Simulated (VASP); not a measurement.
LaC₂: geometry relaxation (part 1 of 2)

System: LaC₂ (I4/mmm, 3 atoms in the cell).
Method: Kohn-Sham DFT of a periodic cell, PBEsol, VASP PAW PBE potentials, recommended, no spin polarisation (VASP 6.6.1).

The structure derives from an entry of the Crystallography Open Database.

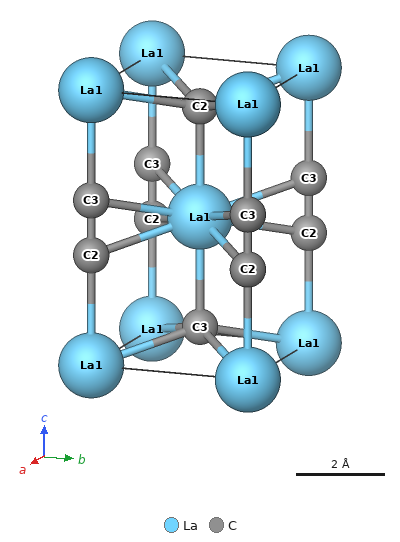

Fig. 1: The starting structure (ball-and-stick view of the cell 2 times as large as that of the calculation, set on its symmetry axes, seen slightly off an axis; atoms are numbered from 1 in the order of the input).

INCAR
```
PREC = Accurate
ENCUT = 350
EDIFF = 1E-7
ISMEAR = 0
SIGMA = 0.1
LREAL = F
LASPH = T
NELM = 60
ALGO = Normal
ISIF = 3
LWAVE = F
LCHARG = F
GGA = PS
IBRION = 2
NSW = 80
EDIFFG = -0.002
```

KPOINTS
```
Automatic mesh
0
Gamma
  16 16 16
```

POSCAR
```
LaC2                                    
1.0
   -1.9291635783      1.9291635783      3.2492632929
    1.9291635783     -1.9291635783      3.2492632929
    1.9291635783      1.9291635783     -3.2492632929
  La              C             
     1     2
Direct
     0.0000000000000000    0.0000000000000000    0.0000000000000000
     0.4002466507713539    0.4002466507713539    0.0000000000000000
     0.5997533492286461    0.5997533492286461    0.0000000000000000
```

Run on 1 thread of Intel Xeon @ 2.90GHz (Ice Lake), 64 GiB of memory available, shared host.

Run as:
```bash
cat potpaw_PBE.64/La/POTCAR potpaw_PBE.64/C/POTCAR > POTCAR
mpirun -np 1 vasp_std > vasp.out
```

OSZICAR
```
N       E                     dE             d eps       ncg     rms          rms(c)
DAV:   1     0.148836152817E+03    0.14884E+03   -0.55391E+03  9090   0.142E+03
DAV:   2     0.140690514841E+01   -0.14743E+03   -0.14527E+03 13234   0.280E+02
DAV:   3    -0.252429852821E+02   -0.26650E+02   -0.25781E+02 15300   0.122E+02
DAV:   4    -0.272527947403E+02   -0.20098E+01   -0.19999E+01 14761   0.347E+01
DAV:   5    -0.273700364335E+02   -0.11724E+00   -0.11656E+00 14952   0.801E+00    0.793E+00
DAV:   6    -0.251369161840E+02    0.22331E+01   -0.84338E+00 14134   0.201E+01    0.374E+00
DAV:   7    -0.250570425435E+02    0.79874E-01   -0.92512E-01 14166   0.719E+00    0.200E+00
DAV:   8    -0.250439471969E+02    0.13095E-01   -0.17260E-01 15846   0.479E+00    0.397E-01
DAV:   9    -0.250413171701E+02    0.26300E-02   -0.24718E-02 15545   0.145E+00    0.136E-01
DAV:  10    -0.250414139074E+02   -0.96737E-04   -0.22307E-03 14718   0.505E-01    0.454E-02
DAV:  11    -0.250414707225E+02   -0.56815E-04   -0.17968E-04 14945   0.109E-01    0.253E-02
DAV:  12    -0.250414881340E+02   -0.17411E-04   -0.77807E-05 14909   0.691E-02    0.858E-03
DAV:  13    -0.250414907121E+02   -0.25781E-05   -0.16082E-05 15345   0.296E-02    0.342E-03
DAV:  14    -0.250414908256E+02   -0.11351E-06   -0.17203E-06 15131   0.102E-02    0.102E-03
DAV:  15    -0.250414908082E+02    0.17460E-07   -0.52384E-07 15081   0.590E-03
   1 F= -.25041491E+02 E0= -.25039300E+02  d E =-.250415E+02
       N       E                     dE             d eps       ncg     rms          rms(c)
DAV:   1    -0.250464086370E+02   -0.49178E-02   -0.17717E-01 11719   0.465E+00    0.359E-01
DAV:   2    -0.250427837101E+02    0.36249E-02   -0.11250E-02 15165   0.153E+00    0.169E-01
DAV:   3    -0.250416484839E+02    0.11352E-02   -0.57500E-03 13873   0.888E-01    0.333E-02
DAV:   4    -0.250416635880E+02   -0.15104E-04   -0.31196E-04 16126   0.212E-01    0.172E-02
DAV:   5    -0.250416833672E+02   -0.19779E-04   -0.59915E-05 15165   0.634E-02    0.892E-03
DAV:   6    -0.250416854963E+02   -0.21291E-05   -0.89038E-06 15311   0.281E-02    0.344E-03
DAV:   7    -0.250416867504E+02   -0.12541E-05   -0.35814E-06 13991   0.157E-02    0.914E-04
DAV:   8    -0.250416867669E+02   -0.16465E-07   -0.39664E-07 13047   0.725E-03
   2 F= -.25041687E+02 E0= -.25039522E+02  d E =-.195959E-03
       N       E                     dE             d eps       ncg     rms          rms(c)
DAV:   1    -0.250427597333E+02   -0.10730E-02   -0.31447E-02 11719   0.195E+00    0.152E-01
DAV:   2    -0.250421146963E+02    0.64504E-03   -0.20860E-03 15296   0.657E-01    0.711E-02
DAV:   3    -0.250419168118E+02    0.19788E-03   -0.10041E-03 14113   0.368E-01    0.135E-02
DAV:   4    -0.250419174544E+02   -0.64267E-06   -0.50050E-05 15912   0.814E-02    0.721E-03
DAV:   5    -0.250419178652E+02   -0.41074E-06   -0.62474E-06 15398   0.207E-02    0.469E-03
DAV:   6    -0.250419176508E+02    0.21435E-06   -0.30154E-06 14523   0.131E-02    0.139E-03
DAV:   7    -0.250419174905E+02    0.16028E-06   -0.63012E-07 15073   0.652E-03    0.364E-04
DAV:   8    -0.250419174641E+02    0.26466E-07   -0.42164E-08  7695   0.226E-03
   3 F= -.25041917E+02 E0= -.25039742E+02  d E =-.426656E-03
       N       E                     dE             d eps       ncg     rms          rms(c)
DAV:   1    -0.250417920831E+02    0.12541E-03   -0.33221E-02  9174   0.278E+00    0.103E-01
DAV:   2    -0.250416000323E+02    0.19205E-03   -0.20458E-03 14540   0.735E-01    0.598E-02
DAV:   3    -0.250414983592E+02    0.10167E-03   -0.64901E-04 12331   0.237E-01    0.217E-02
DAV:   4    -0.250414917253E+02    0.66339E-05   -0.12391E-04 15011   0.125E-01    0.124E-02
DAV:   5    -0.250414894452E+02    0.22801E-05   -0.12140E-05 14818   0.388E-02    0.342E-03
DAV:   6    -0.250414895995E+02   -0.15430E-06   -0.12488E-06 14888   0.139E-02    0.187E-03
DAV:   7    -0.250414896581E+02   -0.58602E-07   -0.15672E-07  8579   0.342E-03
   4 F= -.25041490E+02 E0= -.25039327E+02  d E =0.427806E-03
       N       E                     dE             d eps       ncg     rms          rms(c)
DAV:   1    -0.250421421913E+02   -0.65259E-03   -0.22962E-02  9164   0.231E+00    0.853E-02
DAV:   2    -0.250420105197E+02    0.13167E-03   -0.14174E-03 14493   0.609E-01    0.497E-02
DAV:   3    -0.250419425797E+02    0.67940E-04   -0.45520E-04 12292   0.198E-01    0.181E-02
DAV:   4    -0.250419371666E+02    0.54131E-05   -0.85207E-05 14968   0.104E-01    0.102E-02
DAV:   5    -0.250419357293E+02    0.14373E-05   -0.81631E-06 15004   0.320E-02    0.283E-03
DAV:   6    -0.250419355766E+02    0.15273E-06   -0.78963E-07 14038   0.112E-02    0.154E-03
DAV:   7    -0.250419354635E+02    0.11310E-06   -0.94369E-08  8117   0.294E-03    0.328E-04
DAV:   8    -0.250419354513E+02    0.12168E-07   -0.41815E-08  7227   0.312E-03
   5 F= -.25041935E+02 E0= -.25039762E+02  d E =-.179872E-04
       N       E                     dE             d eps       ncg     rms          rms(c)
DAV:   1    -0.250419593060E+02   -0.23843E-04   -0.13559E-03 12500   0.675E-01    0.187E-02
DAV:   2    -0.250419458226E+02    0.13483E-04   -0.38269E-05 14697   0.741E-02    0.972E-03
DAV:   3    -0.250419404712E+02    0.53514E-05   -0.18514E-05 15059   0.525E-02    0.239E-03
DAV:   4    -0.250419405087E+02   -0.37456E-07   -0.52391E-07 11840   0.762E-03
   6 F= -.25041941E+02 E0= -.25039770E+02  d E =-.505738E-05
```

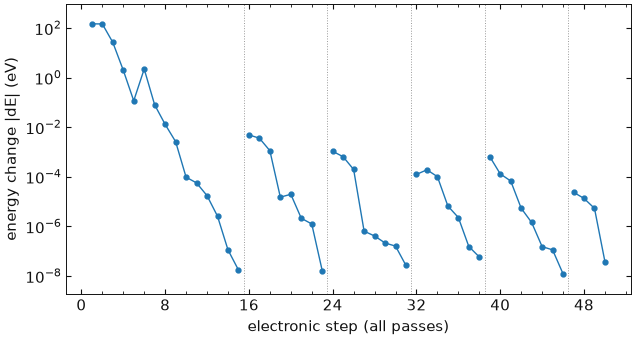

Fig. 2: Convergence of the self-consistent field: energy change |dE| against the electronic step. Each stretch between dotted lines is the SCF of one geometry step of a relaxation. The 6 ionic steps take 4 to 15 electronic steps each. The density is held fixed in the first few steps, and dE rises again when its update begins.

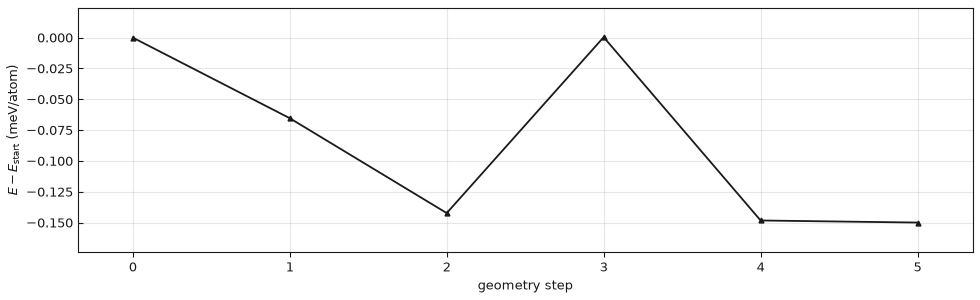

Fig. 3: Progress of the relaxation, step by step (steps are counted from 0). After 5 geometry steps the energy has fallen by 0.1 meV per atom. Largest force component: 0.024 eV/Å at the start, 0.0014 eV/Å at the end. The atoms keep their places relative to the cell (all moves are under 0.005 Å). 

Parts of OUTCAR
```
PREC = Accurate
   ENCUT = 350
   EDIFF = 1E-7
   ISMEAR = 0
   LREAL = F
   LASPH = T
   NELM = 60
   ISIF = 3
   GGA = PS
   IBRION = 2
   NSW = 80
   EDIFFG = -0.002

 ion  position               nearest neighbor table
   1  0.000  0.000  0.000-   2 2.60   3 2.60   3 2.80   2 2.80   3 2.80   3 2.80   3 2.80   2 2.80
                             2 2.80   2 2.80
   2  0.400  0.400  0.000-   3 1.30   1 2.60   1 2.80   1 2.80   1 2.80   1 2.80
   3  0.600  0.600  0.000-   2 1.30   1 2.60   1 2.80   1 2.80   1 2.80   1 2.80

  LATTYP: Found a body centered tetragonal cell.
 ALAT       =     3.8583271566
 C/A-ratio  =     1.6842860447

  Lattice vectors:

 A1 = (  -1.9291635783,   1.9291635783,   3.2492632929)
 A2 = (   1.9291635783,  -1.9291635783,   3.2492632929)
 A3 = (   1.9291635783,   1.9291635783,  -3.2492632929)

Analysis of symmetry for initial positions (statically):
=====================================================================
 Subroutine PRICEL returns:
 Original cell was already a primitive cell.

 Routine SETGRP: Setting up the symmetry group for a
 body centered tetragonal supercell.

 Subroutine GETGRP returns: Found 16 space group operations
 (whereof 16 operations were pure point group operations)
 out of a pool of 16 trial point group operations.

The static configuration has the point symmetry D_4h.

Analysis of symmetry for dynamics (positions and initial velocities):
=====================================================================
 Subroutine PRICEL returns:
 Original cell was already a primitive cell.

 Routine SETGRP: Setting up the symmetry group for a
 body centered tetragonal supercell.

 Subroutine GETGRP returns: Found 16 space group operations
 (whereof 16 operations were pure point group operations)
 out of a pool of 16 trial point group operations.

The dynamic configuration has the point symmetry D_4h.

 Subroutine INISYM returns: Found 16 space group operations
 (whereof 16 operations are pure point group operations),
 and found     1 'primitive' translations

----------------------------------------------------------------------------------------

                                     Primitive cell

  volume of cell :      48.3708

  direct lattice vectors                    reciprocal lattice vectors
    -1.929163578  1.929163578  3.249263293     0.000000000  0.259179681  0.153881035
     1.929163578 -1.929163578  3.249263293     0.259179681  0.000000000  0.153881035
     1.929163578  1.929163578 -3.249263293     0.259179681  0.259179681  0.000000000

  length of vectors
     4.242765156  4.242765156  4.242765156     0.301419110  0.301419110  0.366535419

  position of ions in fractional coordinates (direct lattice)
     0.000000000  0.000000000  0.000000000
     0.400246651  0.400246651  0.000000000
     0.599753349  0.599753349  0.000000000

  ion indices of the primitive-cell ions
   primitive index   ion index
                 1           1
                 2           2
                 3           3

----------------------------------------------------------------------------------------

 KPOINTS: Automatic mesh

Automatic generation of k-mesh.
 Grid dimensions read from file:
 generate k-points for:   16   16   16

 Generating k-lattice:

  Cartesian coordinates                     Fractional coordinates (reciprocal lattice)
     0.000000000  0.016198730  0.009617565     0.062500000  0.000000000  0.000000000
     0.016198730  0.000000000  0.009617565     0.000000000  0.062500000  0.000000000
     0.016198730  0.016198730  0.000000000     0.000000000  0.000000000  0.062500000

  Length of vectors
     0.018838694  0.018838694  0.022908464

  Shift w.r.t. Gamma in fractional coordinates (k-lattice)
     0.000000000  0.000000000  0.000000000

 Subroutine IBZKPT returns following result:
 ===========================================

 Found    349 irreducible k-points:

 Following reciprocal coordinates:
            Coordinates               Weight
  0.000000  0.000000  0.000000      1.000000
  0.062500  0.000000  0.000000      8.000000
  0.125000  0.000000  0.000000      8.000000
  0.187500  0.000000 -0.000000      8.000000
  0.250000  0.000000  0.000000      8.000000
  0.312500  0.000000  0.000000      8.000000
  0.375000  0.000000 -0.000000      8.000000
  0.437500  0.000000 -0.000000      8.000000
  0.500000  0.000000  0.000000      4.000000
  0.062500  0.062500  0.000000      8.000000
  0.125000  0.062500 -0.000000     16.000000
  0.187500  0.062500  0.000000     16.000000
  0.250000  0.062500  0.000000     16.000000
  0.312500  0.062500  0.000000     16.000000
  0.375000  0.062500 -0.000000     16.000000
  0.437500  0.062500  0.000000     16.000000
  0.500000  0.062500  0.000000     16.000000
 -0.437500  0.062500  0.000000     16.000000
 -0.375000  0.062500  0.000000     16.000000
 -0.312500  0.062500  0.000000     16.000000
 -0.250000  0.062500  0.000000     16.000000
 -0.187500  0.062500  0.000000     16.000000
 -0.125000  0.062500  0.000000     16.000000
 -0.062500  0.062500  0.000000      4.000000
 [... further k-points ...]
   k-points           NKPTS =    349   k-points in BZ     NKDIM =    349   number of bands    NBANDS=     13
   number of dos      NEDOS =    301   number of ions     NIONS =      3
   total plane-waves  NPLWV =  21952
   dimension x,y,z NGX =    28 NGY =   28 NGZ =   28
   dimension x,y,z NGXF=    56 NGYF=   56 NGZF=   56
   ions per type =               1   2
   NGX,Y,Z   is equivalent  to a cutoff of  10.97, 10.97, 10.97 a.u.
   NGXF,Y,Z  is equivalent  to a cutoff of  21.94, 21.94, 21.94 a.u.
 SYSTEM =  unknown system
   PREC   = accura    normal or accurate (medium, high low for compatibility)
   ISTART =      0    job   : 0-new  1-cont  2-samecut
   ICHARG =      2    charge: 1-file 2-atom 10-const
   ISPIN  =      1    spin polarized calculation?
   LNONCOLLINEAR =      F non collinear calculations
   LSORBIT =      F    spin-orbit coupling
   LASPH  =      T    aspherical Exc in radial PAW
   ENCUT  =  350.0 eV  25.72 Ry    5.07 a.u.   6.47  6.47  6.47*2*pi/ulx,y,z
   NELM   =     60;   NELMIN=  2; NELMDL= -5     # of ELM steps
   EDIFF  = 0.1E-06   stopping-criterion for ELM
   LREAL  =      F    real-space projection
   EDIFFG = -.2E-02   stopping-criterion for IOM
   NSW    =     80    number of steps for IOM
   IBRION =      2    ionic relax: 0-MD 1-quasi-New 2-CG
   NFREE  =      1    steps in history (QN), initial steepest desc. (CG)
   ISIF   =      3    stress and relaxation
   ISYM   =      2    0-nonsym 1-usesym 2-fastsym
   POTIM  = 0.5000    time-step for ionic-motion
   TEBEG  =    0.0;   TEEND  =   0.0 temperature during run
   PSTRESS=    0.0 pullay stress
   NELECT =      19.0000    total number of electrons
   NUPDOWN=      -1.0000    fix difference up-down
   EMIN   =  10.00;   EMAX   =-10.00  energy-range for DOS
   EFERMI =   0.00;   METHOD = LEGACY
   ISMEAR =     0;   SIGMA  =   0.10  broadening in eV -4-tet -1-fermi 0-gaus
   EFERMI_NEDOS =   21; number of points for ismear=-14 and -15
   IALGO  =     38    algorithm
   IMIX   =      4    mixing-type and parameters
     AMIX     =   0.40;   BMIX     =  1.00
     AMIX_MAG =   1.60;   BMIX_MAG =  1.00
  volume/ion in A,a.u.               =      16.12       108.81
  Fermi-wavevector in a.u.,A,eV,Ry     =   1.198943  2.265673 19.557874  1.437463
  Thomas-Fermi vector in A             =   2.334818
   LORBIT       =      0    0 simple, 1 ext, 2 COOP (PROOUT), +10 PAW based schemes
   GGA     = PS    functional components
   LHFCALC =     F    Hartree Fock is set to
   AEXX    =    0.0000 exact exchange contribution
   IVDW    =     0    specifies the selected vdW correction
   LEPSILON=     F    determine dielectric tensor
   LRPA    =     F    only Hartree local field effects (RPA)
 conjugate gradient relaxation of ions
 non-spin polarized calculation
 Gauss-broadening in eV      SIGMA  =   0.10
  energy-cutoff  :      350.00
  volume of cell :       48.37
 maximum number of plane-waves:       745
 NGX is ok and might be reduce to    28
   NGX = 13   NGY = 13   NGZ = 13

--------------------------------------- Ionic step        1  -------------------------------------------

 number of electron      19.0000001 magnetization

 Free energy of the ion-electron system (eV)
  ---------------------------------------------------
  ext. energy  EPLUGINS =         0.00000000
  ---------------------------------------------------
  free energy    TOTEN  =       -25.04149081 eV

  energy without entropy =      -25.03710916  energy(sigma->0) =      -25.03929998

------------------------ aborting loop because EDIFF is reached ----------------------------------------

  FORCE on cell =-STRESS in cart. coord.  units (eV):
  Direction    XX          YY          ZZ          XY          YZ          ZX
  --------------------------------------------------------------------------------------
  -------------------------------------------------------------------------------------
  Total       -0.1783042     -0.1783042     -0.1566448      0.0000000      0.0000000      0.0000000
  in kB       -5.9059426     -5.9059426     -5.1885203      0.0000000      0.0000000      0.0000000
  external PRESSURE =      -5.6668019 kB  Pullay stress =       0.0000000 kB

 VOLUME and BASIS-vectors are now :
 -----------------------------------------------------------------------------
  energy-cutoff  :      350.00
  volume of cell :       48.37
      direct lattice vectors                 reciprocal lattice vectors
    -1.929163578  1.929163578  3.249263293     0.000000000  0.259179681  0.153881035
     1.929163578 -1.929163578  3.249263293     0.259179681  0.000000000  0.153881035
     1.929163578  1.929163578 -3.249263293     0.259179681  0.259179681  0.000000000

 POSITION                                       TOTAL-FORCE (eV/Angst)
```

Time and hardware: the PBEsol cell relaxation behind this (3 atoms in its input) needed 8 min on one MPI rank of Intel Xeon Platinum 8375C (Ice Lake). The machine was shared with other jobs, which can slow a run.
